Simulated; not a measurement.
# Infrared spectrum of Se from first principles

Selenium (Se) in the trigonal space group P3₁21, with a = 3.942 Å and c = 5.118 Å. Zone-centre modes computed with LDA by linear response (a plane-wave cutoff of 1170 eV and 6 × 6 × 6 k-points). Each line is drawn with a width of 6 cm⁻¹, chosen for the plot; the lines are those of transverse modes, and the longitudinal ones of polar modes lie higher.

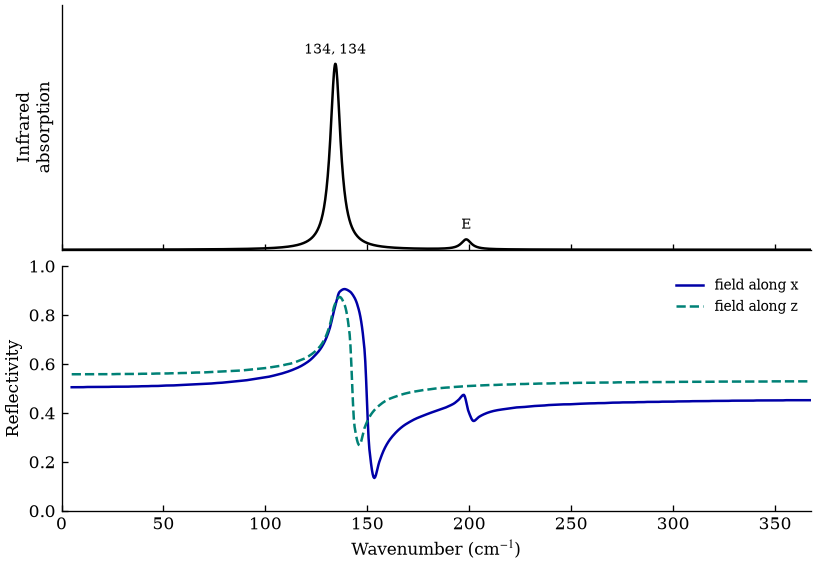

**At which wavenumber is the strongest infrared line?** 134.5 cm⁻¹.

**How many lines does the infrared spectrum show, counting those above 3 % of the strongest?** Three, although there are 6 optical modes at the zone centre.

| frequency (cm⁻¹) | modes | infrared (strongest = 100) |
| --- | --- | --- |
| 133.9 | 1 | 43 |
| 134.5 | 2 | 100 |
| 174.5 | 1 | 0 |
| 198.5 | 2 | 7.6 |

With the field along x more than 80 % of the light is reflected from about 135 to 145 cm⁻¹: the reststrahlen band. The reflectivity treats each mode as an oscillator whose damping is assumed to be 2 % of its frequency.

Run time: 3.6 min on 4 threads of Arm Neoverse V2, shared host (DFPT phonons, LDA, Se, 3 atoms, k-mesh 6×6×6, cutoff 1170.1 eV).
